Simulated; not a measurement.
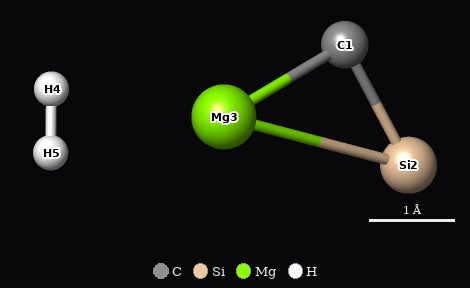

Figure 1. The structure (ball-and-stick view, seen at a tilt; atoms are numbered from 1 in the order of the input). Sticks mark near contacts. Bond lengths as drawn: C–Mg 1.93 Å, C–Si 1.70 Å, H–H 0.75 Å and Mg–Si 2.72 Å.

## Single-point calculation of CH2MgSi

CH2MgSi, computed with RKS wB97M-V/def2-TZVPP.

The geometry comes from this level: PBE0-D4/def2-TZVP.

What the program printed
```
Functional definition: wB97M-V
  name "wB97M-V"
  cite "Mardirossian & Head-Gordon, J. Chem. Phys. 144, 214110 (2016) doi:10.1063/1.4952647"
  cite "Becke, J. Chem. Phys. 107, 8554 (1997) doi:10.1063/1.475007"
  cite "Vydrov & Van Voorhis, J. Chem. Phys. 133, 244103 (2010) doi:10.1063/1.3521275"
  # Of w^i u^j: cxij and so on, Table III.
  parameter omega = 0.3/bohr
  parameter cx = 0.15
  parameter cx01 = 1.007
  parameter cx10 = 0.259
  parameter css00 = 0.443
  parameter css04 = -1.437
  parameter css10 = -4.535
  parameter css20 = -3.390
  parameter css43 = 4.278
  parameter cos00 = 1.000
  parameter cos10 = 1.358
  parameter cos20 = 2.924
  parameter cos21 = -8.812
  parameter cos60 = -1.390
  parameter cos61 = 9.142
  parameter b = 6.0
  parameter c = 0.01
  gx(w, u) = 1 - cx + cx01*u + cx10*w
  gss(w, u) = css00 + css04*u^4 + css10*w + css20*w^2 + css43*w^4*u^3
  gos(w, u) = cos00 + cos10*w + (cos20 + cos21*u)*w^2 + (cos60 + cos61*u)*w^6
  exchange = spin_sum(e_x_unif_sr(omega)*gx(b97_w, b97_u_x)) + cx*exact_x_sr(omega) + exact_x_lr(omega)
  correlation = spin_sum(e_c_pw_mod_same_spin*gss(b97_w, b97_u_same))
      + integral(e_c_pw_mod_opposite_spin*gos(b97_w_opposite, b97_u_opposite)) + vv10(b, c)
877 factors; their error is unknown
208 factors; integrals over basis functions are off by at most 4.8e-5 eV
mean field evaluation 1: about -14374.8462 eV, gradient 6.4e1 eV
mean field evaluation 2: about -14347.4800 eV, gradient 9.8e1 eV
mean field evaluation 4: about -14385.7194 eV, gradient 2.7e0 eV
mean field evaluation 8: about -14385.7629 eV, gradient 2.4e-1 eV
mean field evaluation 16: about -14385.7791 eV, gradient 8.7e-4 eV
mean field -14385.77907416 eV, -528.6676299439 hartree, gradient 7.4e-5 eV, S^2 0.000000; 0 other end points of the search recorded, 0 dependent functions left out
reference -14385.77912545 eV, -528.6676318289 hartree; 17, 17 occupied and 116, 116 virtual orbitals, 877 factors
Total energy: -14385.77912545 eV, -528.6676318289 hartree
```

This output came from the following input.

Input file
```yaml
crystal:
  periodic: [false, false, false]
  atoms:
    - {symbol: C, position_ang: [-0.912201, -1.044991, -0.224867]}
    - {symbol: Si, position_ang: [-0.798709, -1.109685, -1.924564]}
    - {symbol: Mg, position_ang: [0.310063, 0.424752, 0.030109]}
    - {symbol: H, position_ang: [1.428012, 1.932623, 1.682656]}
    - {symbol: H, position_ang: [1.737873, 2.227275, 1.063286]}
basis:
  gaussian: {orbitals: def2-TZVPP}
hamiltonian: {xc: {name: wB97M-V}}
```

Command:
```bash
dft run in.yaml --threads 2 --pin off --events-out ev --progress --plain --max-ram 4352MiB
```

Summary

```tsv
quantity	value
outcome	converged
total energy	−14385.7791 eV
SCF solution under orbital rotations	stable
hardware	2 threads of Arm Neoverse V2, 23 GiB of memory available, shared host
wall time	5.5 s (CPU time 11 s)
peak memory	0.29 GiB
```
